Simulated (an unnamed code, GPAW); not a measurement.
**CdF2 (model structure) sheet: optical absorption**

Wanted: the polarisability per area and the absorbance of a CdF2 (model structure) sheet. The structure is a model built here, which may or may not match a known phase. The cell is first relaxed with the unnamed code.

Calculated with GPAW 26.7.0; DFT, LDA, plane-wave PAW (GPAW data sets), scalar-relativistic, RPA, optical limit.

### Step 1. The structure

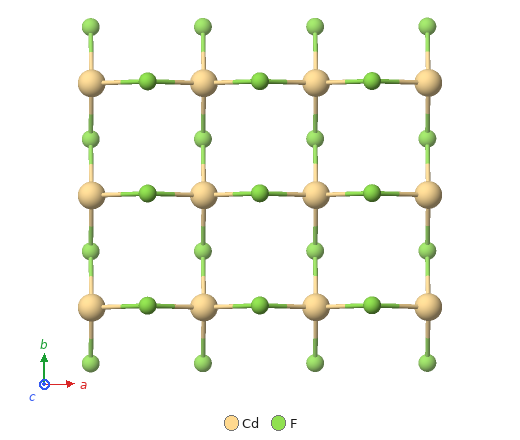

The starting structure, seen from above (cadmium orange, fluorine green). 3×3×1 cells are drawn. Some periodic images of atoms are drawn too.

The cell holds 3 atoms: 1 Cd and 2 F. Cell: a = 3.157 Å, b = 3.155 Å, c = 28.128 Å, α = 90.0°, β = 90.0°, γ = 89.9°. All Cl replaced by F in a single layer of CdCl2. Vacuum lies along c. The height across the vacuum is the one that the program set for its solve, not the one typed.

### Step 2. Relaxation

The structure was built or cut out here, so it is relaxed before any spectrum is computed.

This step: DFT, LDA, plane-wave PAW, default files, scalar-relativistic, relaxation (unnamed code).

The input, input.yaml:

```yaml
crystal:
  lattice:
    - [3.15743456, 0.0, 0.0]
    - [0.00502785, 3.15497897, 0.0]
    - [0.0, 0.0, 18.82076046]
  atoms:
    - { symbol: Cd, position: [0.00858746, 0.49800599, 0.50009281] }
    - { symbol: F, position: [0.0, 0.0, 0.44250487] }
    - { symbol: F, position: [0.50758646, 0.51474692, 0.55749513] }
  periodic: [true, true, false]
kpoints:
  mp_grid: { grid: [7, 7, 1] }
scf:
  occupations: { method: fermi_dirac, width: 0.05 }
hamiltonian:
  xc: lda
output:
  forces: true
  stress: true
  write_density: true
  write_potential: true
  elf: true
  volumetric_format: npy
relax:
  f_tol: 0.02
  max_steps: 50
  cell: {}
```

Started as:

```sh
dft run input.yaml --threads 1 --pin off --max-ram 4096MiB --backend cpu --events-out ev --progress --plain --runs-dir out
```

Numbers of over 12 decimals in the logs are rounded to 6 here.

Log:

```text
Warning: crystal.periodic: the lattice vector that does not repeat stood 0.000° off the slab's normal, 18.821 Å along it as the deck builds it. The run solves the slab on a vector along the normal, 28.128 Å long, with every atom where it was (on the deck's vector they left 16.66 Å outside them, and the widest stretch free of ions among them is 1.08 Å). A fractional position that the run reports is one of the run's ce [...]
crystal.periodic: the lattice vector that does not repeat stood 0.000° off the slab's normal, 18.821 Å along it as the deck builds it. The run solves the slab on a vector along the normal, 28.128 Å long, with every atom where it was (on the deck's vector they left 16.66 Å outside them, and the widest stretch free of ions among them is 1.08 Å). A fractional position that the run reports is one of the run's cell, which [...]
Engine: dft, aarch64-unknown-linux-gnu
Pseudopotentials: kind: paw
Pseudopotential: Cd, paw, valence charge 20, recommended cutoff 420 eV (normal), Cd.paw
Pseudopotential: F, paw, valence charge 7, recommended cutoff 420 eV (normal), F.paw
Functional definition: SPW92
  exchange = slater_x
  correlation = pw_c
Crystal: 3 atoms, lattice volume = 280.205 Å³
Basis set: ecut = 420 eV, 5519 PW (Γ)
Bands: 21, of which v1, the nominal top of the filled ones, is band 17 counted from 1 (16 counted from 0)
Symmetry: 1 space group operations
Space group: P1 (ITA 1), of the structure as read, at distance tolerance 6.5e-5 Å
k-points: 25 of 49 (time reversal used)
Non-local potential: Cd, projectors of the file, l = 0: 3, l = 1: 2, l = 2: 2, l = 3: 1
Non-local potential: F, projectors of the file, l = 0: 2, l = 1: 2, l = 2: 1
PAW form: soft (Blöchl's): semilocal exchange-correlation on the pseudo side does not see the compensation charge
PAW frozen core: Cd, regenerated for the run's functional, and the local potential with it (the file was generated under x = pbe(κ = 0.804, μ = 0.219515), c = pbe(β = 0.066725))
PAW frozen core: F, regenerated for the run's functional, and the local potential with it (the file was generated under x = pbe(κ = 0.804, μ = 0.219515), c = pbe(β = 0.066725))
PAW one-centre angular grid: Cd, 590 points (default); XC on 64 Gauss nodes
PAW one-centre angular grid: F, 110 points (default); XC on 64 Gauss nodes
Initial density: superposition of atomic densities (neutral atoms: chi_scale 0, normalization atom), corrected by the library's trained network
Initial wavefunctions: pseudopotential atomic-orbital guess
Functional: x = slater, c = lda
SCF iter   1: F=—  HF=-9703.931103 eV  |F-HF|=—  |Δ(HF+E_count)|=         —  Δρ=5.96e-3  dr2=6.98e-2  ethr=1.77e-3  ⟨swp⟩=11.5  Hψ=3824  notcnv=0
preconditioner: auto → none  [insulator: Δε(μ)=3.175 eV  Ē_g=15.259 eV  σ=0.050 eV  W_gap=1.00  n_scr=16 (ndim 8)  ℏωp=11.3 eV  f_vac=0.834  D(μ)=0.00/eV (n_scr^D=0)  ε∞_Penn≈1.5]
SCF iter   2: F=—  HF=-9703.911303 eV  |F-HF|=—  |Δ(HF+E_count)|=   1.98e-2  Δρ=2.65e-3  dr2=8.86e-3  ethr=2.05e-4  ⟨swp⟩=3.6  Hψ=1447  notcnv=0
SCF iter   3: F=—  HF=-9703.908748 eV  |F-HF|=—  |Δ(HF+E_count)|=   2.55e-3  Δρ=7.02e-4  dr2=7.60e-4  ethr=2.61e-5  ⟨swp⟩=2.7  Hψ=1077  notcnv=0
SCF iter   4: F=—  HF=-9703.908803 eV  |F-HF|=—  |Δ(HF+E_count)|=   5.53e-5  Δρ=2.83e-4  dr2=8.50e-5  ethr=2.23e-6  ⟨swp⟩=3.3  Hψ=1115  notcnv=0
SCF iter   5: F=—  HF=-9703.909011 eV  |F-HF|=—  |Δ(HF+E_count)|=   2.08e-4  Δρ=2.39e-5  dr2=1.04e-6  ethr=2.50e-7  ⟨swp⟩=4.0  Hψ=1254  notcnv=0
SCF iter   6: F=—  HF=-9703.909018 eV  |F-HF|=—  |Δ(HF+E_count)|=   7.48e-6  Δρ=1.57e-5  dr2=6.01e-7  ethr=2.94e-10  ⟨swp⟩=14.4  Hψ=5035  notcnv=0
SCF iter   7: F=-9703.909019 eV  HF=-9703.909019 eV  |F-HF|=1.38e-7  |Δ(HF+E_count)|=   2.19e-7  Δρ=4.40e-6  dr2=2.96e-8  ethr=2.94e-10  ⟨swp⟩=10.0  Hψ=4591  notcnv=0
SCF 1 converged in 7 iterations: F = -9703.909019 eV  dr2 = 2.96e-8
  greatest PAW one-centre occupation: 1.000 electrons in one spin orbital (limit 2), on the Cd atom at site 0 (counted from 0), in its partial waves of l = 1
relax step   1: F+E_penalty+E_count = -9703.90901874 eV  Δ(F+E_penalty+E_count) = +0.000e0 eV  max|allowed force component| = 3.534e0 eV/Å  Δτ_max = 0.0000 Å  P = +16.191 N/m  Ω = 280.205 Å³  fix = [c, alpha, beta]  reactions: c +0.000 N/m; alpha +0.000, beta +0.000 N/m/rad  (7 SCF iters, dr2 threshold 1.00e-7 eV, accepted)
Crystal: 3 atoms, lattice volume = 308.076 Å³
Basis set: ecut = 420 eV, 6083 PW (Γ)
Initial density: handed on by an earlier stage of this run
Initial wavefunctions: those handed on with the density
iter 1 solved again at ethr=3.19e-4 eV; its pass at ethr=3.10e-3 eV (dr2=1.08e-1 eV) is discarded
SCF iter   1: F=—  HF=-9704.846526 eV  |F-HF|=—  |Δ(HF+E_count)|=         —  Δρ=7.84e-3  dr2=1.08e-1  ethr=3.19e-4  ⟨swp⟩=1.9  Hψ=3947  notcnv=0
preconditioner: auto → none  [insulator: Δε(μ)=3.356 eV  Ē_g=14.593 eV  σ=0.050 eV  W_gap=1.00  n_scr=16 (ndim 8)  ℏωp=10.8 eV  f_vac=0.835  D(μ)=0.00/eV (n_scr^D=0)  ε∞_Penn≈1.5]
SCF iter   2: F=—  HF=-9704.818066 eV  |F-HF|=—  |Δ(HF+E_count)|=   2.85e-2  Δρ=3.52e-3  dr2=2.42e-2  ethr=3.17e-4  ⟨swp⟩=3.7  Hψ=1207  notcnv=0
SCF iter   3: F=—  HF=-9704.811650 eV  |F-HF|=—  |Δ(HF+E_count)|=   6.42e-3  Δρ=1.22e-3  dr2=1.52e-3  ethr=7.11e-5  ⟨swp⟩=2.9  Hψ=1054  notcnv=0
SCF iter   4: F=—  HF=-9704.811471 eV  |F-HF|=—  |Δ(HF+E_count)|=   1.78e-4  Δρ=4.21e-4  dr2=1.48e-4  ethr=4.48e-6  ⟨swp⟩=3.4  Hψ=1228  notcnv=0
SCF iter   5: F=—  HF=-9704.811603 eV  |F-HF|=—  |Δ(HF+E_count)|=   1.31e-4  Δρ=1.20e-4  dr2=1.08e-5  ethr=4.35e-7  ⟨swp⟩=2.9  Hψ=934  notcnv=0
SCF iter   6: F=—  HF=-9704.811609 eV  |F-HF|=—  |Δ(HF+E_count)|=   6.61e-6  Δρ=1.86e-5  dr2=8.45e-7  ethr=3.16e-8  ⟨swp⟩=2.8  Hψ=1011  notcnv=0
SCF iter   7: F=-9704.811609 eV  HF=-9704.811609 eV  |F-HF|=1.98e-7  |Δ(HF+E_count)|=   6.00e-8  Δρ=9.63e-6  dr2=2.31e-7  ethr=8.82e-10  ⟨swp⟩=13.4  Hψ=4670  notcnv=0
SCF 2 converged in 7 iterations: F = -9704.811609 eV  dr2 = 2.31e-7
  greatest PAW one-centre occupation: 1.000 electrons in one spin orbital (limit 2), on the Cd atom at site 0 (counted from 0), in its partial waves of l = 0
relax step   2: F+E_penalty+E_count = -9704.81160910 eV  Δ(F+E_penalty+E_count) = -9.026e-1 eV  max|allowed force component| = 8.935e-1 eV/Å  Δτ_max = 0.0748 Å  P = +4.546 N/m  Ω = 308.076 Å³  energy of the carried Pulay correction = -2.062e-2 eV  fix = [c, alpha, beta]  reactions: c +0.000 N/m; alpha -0.000, beta +0.000 N/m/rad  (7 SCF iters, dr2 threshold 3.00e-7 eV, accepted)
Crystal: 3 atoms, lattice volume = 335.997 Å³
Basis set: ecut = 420 eV, 6539 PW (Γ)
[...]
relax step  26: F+E_penalty+E_count = -9705.79581707 eV  Δ(F+E_penalty+E_count) = +1.225e-5 eV  max|allowed force component| = 1.094e-4 eV/Å  Δτ_max = 0.0001 Å  P = +0.001 N/m  Ω = 281.477 Å³  energy of the carried Pulay correction = -1.260e-2 eV  fix = [c, alpha, beta]  reactions: c +0.000 N/m; alpha -0.000, beta +0.000 N/m/rad  (5 SCF iters, accepted)
relax step  27: F+E_penalty+E_count = -9705.83845326 eV  Δ(F+E_penalty+E_count) = -4.264e-2 eV  max|allowed force component| = 1.985e-3 eV/Å  Δτ_max = 0.0000 Å  P = +0.745 N/m  Ω = 281.477 Å³  fix = [c, alpha, beta]  reactions: c +0.000 N/m; alpha -0.000, beta +0.000 N/m/rad  stress off target by 1.40e0 N/m on what of the cell is left free  SCF on the basis re-selected at this cell (its energy is not comparable with the rows above)  (8 SCF iters)
relax step  28: F+E_penalty+E_count = -9705.84664547 eV  Δ(F+E_penalty+E_count) = -8.192e-3 eV  max|allowed force component| = 3.978e-3 eV/Å  Δτ_max = 0.0186 Å  P = +0.296 N/m  Ω = 285.254 Å³  energy of the carried Pulay correction = -2.950e-3 eV  fix = [c, alpha, beta]  reactions: c -0.000 N/m; alpha -0.000, beta +0.000 N/m/rad  (6 SCF iters, dr2 threshold 3.00e-7 eV, accepted)
relax step  29: F+E_penalty+E_count = -9705.84647612 eV  Δ(F+E_penalty+E_count) = +1.693e-4 eV  max|allowed force component| = 3.368e-3 eV/Å  Δτ_max = 0.0138 Å  P = -0.005 N/m  Ω = 287.867 Å³  energy of the carried Pulay correction = -5.183e-3 eV  fix = [c, alpha, beta]  reactions: c +0.000 N/m; alpha +0.000, beta -0.000 N/m/rad  (6 SCF iters, dr2 threshold 3.00e-7 eV, accepted)
relax step  30: F+E_penalty+E_count = -9705.85313092 eV  Δ(F+E_penalty+E_count) = -6.655e-3 eV  max|allowed force component| = 4.152e-3 eV/Å  Δτ_max = 0.0000 Å  P = +0.053 N/m  Ω = 287.867 Å³  fix = [c, alpha, beta]  reactions: c -0.000 N/m; alpha -0.000, beta +0.000 N/m/rad  stress off target by 1.46e-1 N/m on what of the cell is left free  SCF on the basis re-selected at this cell (its energy is not comparable with the rows above)  (8 SCF iters)
relax step  31: F+E_penalty+E_count = -9705.85300760 eV  Δ(F+E_penalty+E_count) = +1.233e-4 eV  max|allowed force component| = 4.526e-3 eV/Å  Δτ_max = 0.0020 Å  P = +0.000 N/m  Ω = 288.245 Å³  energy of the carried Pulay correction = -2.754e-4 eV  fix = [c, alpha, beta]  reactions: c -0.000 N/m; alpha -0.000, beta +0.000 N/m/rad  (5 SCF iters, dr2 threshold 3.61e-8 eV, accepted)
iter 1 solved again at ethr=2.35e-6 eV; its pass at ethr=3.10e-3 eV (dr2=8.00e-4 eV) is discarded
SCF iter   1: F=—  HF=-9705.853160 eV  |F-HF|=—  |Δ(HF+E_count)|=         —  Δρ=1.25e-5  dr2=6.47e-8  ethr=2.35e-6  ⟨swp⟩=4.7  Hψ=5313  notcnv=0
eigensolver tolerance schedule: the retry pair's looser diagonalisation over-reported the residual by 12362.17 of it (diagonalisation noise at an unbounded share of the residual, at the tolerance the schedule requests for it); recorded, not acted on — ethr = c·dr2/N_el stays at c = 1.0e-1
preconditioner: auto → none  [insulator: Δε(μ)=3.800 eV  Ē_g=14.856 eV  σ=0.050 eV  W_gap=1.00  n_scr=16 (ndim 8)  ℏωp=11.2 eV  f_vac=0.838  D(μ)=0.00/eV (n_scr^D=0)  ε∞_Penn≈1.6]
SCF iter   2: F=—  HF=-9705.853187 eV  |F-HF|=—  |Δ(HF+E_count)|=   2.76e-5  Δρ=5.88e-6  dr2=1.72e-8  ethr=1.90e-10  ⟨swp⟩=5.1  Hψ=1831  notcnv=0
SCF iter   3: F=—  HF=-9705.853199 eV  |F-HF|=—  |Δ(HF+E_count)|=   1.23e-5  Δρ=2.85e-6  dr2=6.18e-9  ethr=5.06e-11  ⟨swp⟩=3.2  Hψ=933  notcnv=0
SCF iter   4: F=—  HF=-9705.853204 eV  |F-HF|=—  |Δ(HF+E_count)|=   4.71e-6  Δρ=7.53e-7  dr2=1.31e-9  ethr=1.82e-11  ⟨swp⟩=2.8  Hψ=942  notcnv=0
SCF iter   5: F=—  HF=-9705.853204 eV  |F-HF|=—  |Δ(HF+E_count)|=   8.52e-8  Δρ=2.37e-7  dr2=5.29e-11  ethr=3.84e-12  ⟨swp⟩=3.5  Hψ=1009  notcnv=0
SCF iter   6: F=-9705.853204 eV  HF=-9705.853204 eV  |F-HF|=1.05e-8  |Δ(HF+E_count)|=   2.36e-8  Δρ=1.04e-7  dr2=5.16e-12  ethr=1.00e-12  ⟨swp⟩=14.2  Hψ=3848  notcnv=0
SCF 32 converged in 6 iterations: F = -9705.853204 eV  dr2 = 5.16e-12
relax step  32: F+E_penalty+E_count = -9705.85320431 eV  Δ(F+E_penalty+E_count) = -1.967e-4 eV  max|allowed force component| = 4.629e-3 eV/Å  Δτ_max = 0.0000 Å  P = +0.002 N/m  Ω = 288.245 Å³  fix = [c, alpha, beta]  reactions: c +0.000 N/m; alpha -0.000, beta +0.000 N/m/rad  stress off target by 2.77e-2 N/m on what of the cell is left free  SCF on the basis re-selected at this cell (its energy is not comparable with the rows above)  (6 SCF iters)
basis re-selected at this cell: Δ(F+E_penalty+E_count) = -1.967e-4 eV, ΔP = +0.002 N/m vs the last step (what re-selecting the basis moved, of the pressure what is left beyond the Pulay correction that the steps carried, after the strain that the cell walked since its last selection, with what the two solves' SCF thresholds leave and, on support functions, any second-order correction that the steps lacked; it is no m [...]
WARN: The output density's exchange-correlation potential varies sharply where the density is thin. Do not read a vacuum level from v_tot or v_xc, or from such a field of the output density. On a cell that repeats whose density bears no net charge and no dipole along the vacuum's axis use v_es (v_loc + v_h of the components); under efield.dipole_correction with no amplitude use v_es + v_field, which holds any externa [...]
SCF converged after 6 iterations
Free energy (F): -9705.853204 eV
Harris-Foulkes:  -9705.853204 eV  (|F-HF|=1.05e-8)
Internal energy: -9705.853204 eV  (E = F + TS)
E sigma→0 (E₀):  -9705.853204 eV
Fermi energy:    -6.932662 eV
--- Per-component energies (eV) ---
  E_band       = -1002.419531
  E_kinetic    = 915.372913
  E_local      = -67048.252800  (includes V_loc(G=0)·N_el)
  E_nonlocal   = 195.930043
  E_hartree    = 33017.882964
  E_xc         = -329.694680
  E_vxc        = -420.967885  (∫ρ·V_xc dr)
  E_paw        = -4325.414416  (= ΣΔE_a)
  E_vpaw       = -680.271859  (= ΣTr[D̂ρ^β])
  E_aug_tail   = 0.004022  (compensation charges beyond the density's cutoff)
  E_ewald      = 27867.325677
  E_core_change = 0.993072  (= ΣΔE_core)
  E_smearing   = -0.000000  (= −TS)
  E_closure    = 0.000000  (closes the sum)
  Σ components = -9705.853204   (vs F -9705.853204, Δ=0.00e0)
--- Forces (eV/Å), atoms counted from 1 ---
  atom   1  Cd    -0.00171067     0.00026998    -0.00079637
  atom   2  F     -0.00289183    -0.00464149    -0.00120872
  atom   3  F      0.00456918     0.00433321    -0.00026713
  max |Σ_I F_I| component: 2.27e-3 eV/Å
--- 2D stress c σ (N/m, compression-positive) ---
        0.003309       0.025521       0.000000
        0.025521       0.000985       0.000000
        0.000000       0.000000       0.000000
  P = ½ c Tr σ = 0.0021 N/m
--- Band table (eV; the first three rows and the last of 25) ---
  k-point 0: bands = [... 13 lower, -10.4901, -10.1364, -8.8810, -8.8752, -5.0747, -1.7575 (-1.7574°), -0.0713, 0.1366]
  k-point 1: bands = [... 13 lower, -10.3683, -10.0286, -9.1992, -8.9389, -4.4778, -1.3325 (-1.3325°), 0.2547, 0.4926]
  k-point 2: bands = [... 13 lower, -10.7843, -10.0268, -9.5400, -8.9894, -3.0765, -0.2893 (-0.2893°), 1.1879, 1.5388]
  k-point 24: bands = [... 13 lower, -11.0678, -10.4280, -9.3740, -9.1113, -1.0543, 0.8196, 1.7169, 3.1851]
  ° read free of the cell's end (the report's vacuum.weakly_bound_levels)
--- Relaxed structure (28 steps of the walk, 26 accepted, 4 SCFs on fresh bases) ---
  F+E_penalty+E_count = -9705.85320431 eV   max|allowed force component| = 4.629e-3 eV/Å   (the final SCF, on the basis selected at the relaxed cell)
  cell:  # Å, volume = 288.2451 Å³
    - [3.322705, 0.886020, 0]
    - [0.890622, 3.321566, 0]
    - [0, 0, 28.128408]
  atoms:
    - { symbol: Cd, position: [0.172100, 0.337567, 0.334574] }
    - { symbol: F, position: [-0.161198, 0.00441845, 0.299991] }
    - { symbol: F, position: [0.505271, 0.670768, 0.369150] }
```

Wall time 6.1 min (1 thread of Arm Neoverse V1, shared host); peak memory 0.49 GiB.

With the open boundary the program solves in a cell lengthened to 28.1 Å along the normal; volumes below are of that cell.

Relaxation path (22 of 32):

```tsv
step	energy less that of the first step (eV)	largest force component (eV/Å)	volume (Å³)
1	0.0000	3.5335	280.21
2	-0.9026	0.8935	308.08
4	-1.0062	0.1680	332.57
5	-1.0160	0.1188	331.91
7	-1.0416	0.5135	315.36
8	-1.0774	0.1505	315.28
10	-1.1739	0.3097	296.30
11	-1.2916	0.4252	279.37
13	-1.3682	0.6364	245.49
14	-1.4910	0.2944	261.90
16	-1.6304	0.0733	265.26
17	-1.6446	0.0087	266.58
19	-1.6453	0.0071	265.86
20*	-1.7694	0.0116	265.86
22	-1.8843	0.0412	279.97
23	-1.8865	0.0241	281.56
25	-1.8868	0.0002	281.46
26	-1.8868	0.0001	281.48
28	-1.9376	0.0040	285.25
29	-1.9375	0.0034	287.87
31	-1.9440	0.0045	288.25
32*	-1.9442	0.0046	288.25
```

Relaxation steps marked * repeat the geometry before them on a plane-wave basis chosen anew for their cell, so energy and pressure can jump there. Other such steps can lie between the rows shown. Relaxation steps 7, 13 were tried and not accepted.

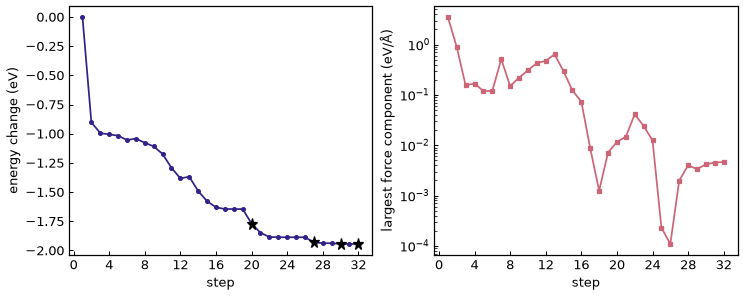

Energy and largest force along the relaxation. Stars mark steps on a basis chosen anew.

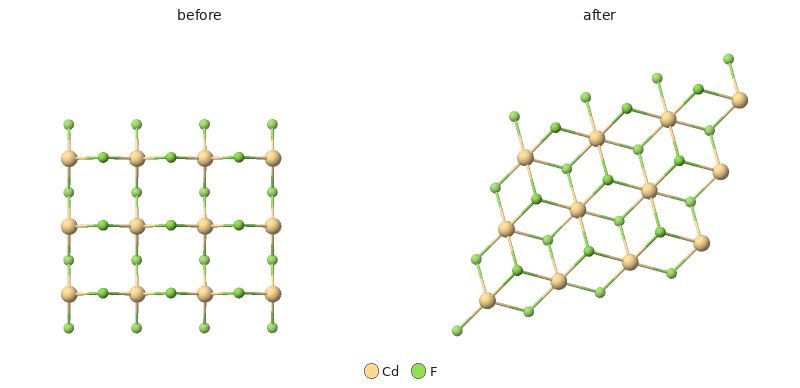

The structure before and after the relaxation, drawn at the same scale.

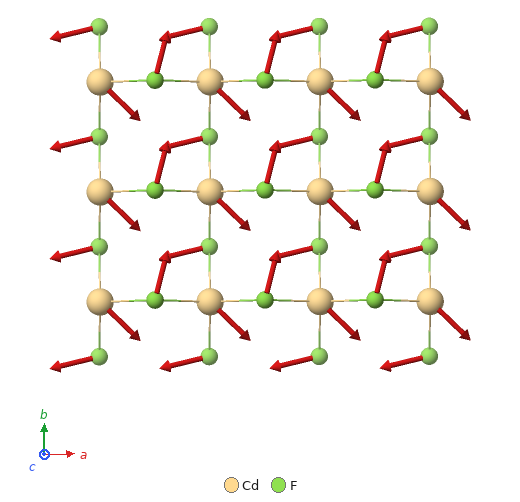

Displacements in the relaxation, exaggerated, measured against the changing cell; the longest in the cell stands for 0.56 Å. 3×3×1 cells are drawn. Some periodic images of atoms are drawn too.

```tsv
cell as run	before	after	change
a (Å)	3.157	3.439	+8.9 %
b (Å)	3.155	3.439	+9.0 %
γ (°)	89.91	60.06	-33.2 %
```

The atoms that moved most (Å, along periodic axes as changes of fractional coordinates times the final cell, across vacuum about the mean position):

```tsv
atom	dx	dy	dz	length
F2	-0.532	-0.128	0.110	0.558
Cd1	0.400	-0.388	-0.001	0.558
F3	0.131	0.516	-0.109	0.544
```

Final coordinates:

```cif
data_structure
_symmetry_space_group_name_H-M 'P 1'
_symmetry_Int_Tables_number 1
_cell_length_a 3.4388
_cell_length_b 3.4389
_cell_length_c 28.1284
_cell_angle_alpha 90.000
_cell_angle_beta 90.000
_cell_angle_gamma 60.059
_cell_volume 288.25
loop_
_atom_site_label
_atom_site_type_symbol
_atom_site_fract_x
_atom_site_fract_y
_atom_site_fract_z
_atom_site_occupancy
Cd1 Cd 0.17210 0.33757 0.33457 1
F2 F 0.83880 0.00442 0.29999 1
F3 F 0.50527 0.67077 0.36915 1
```

The relaxation ends with a largest force component of 0.0046 eV/Å.

[end of part 1 of 2]

[Machine, clock and banner lines and Python warnings are left out of the logs.]

[Logs are printed without paths, hosts, clocks, repeated set-up lines and the standing remarks that a program may print on its own settings, such as how far it seeks lower states.]

[Hosts, paths, dates, database ids (printed as entryN), source tags and the programs' standing remarks are cut or masked in the printed files.]
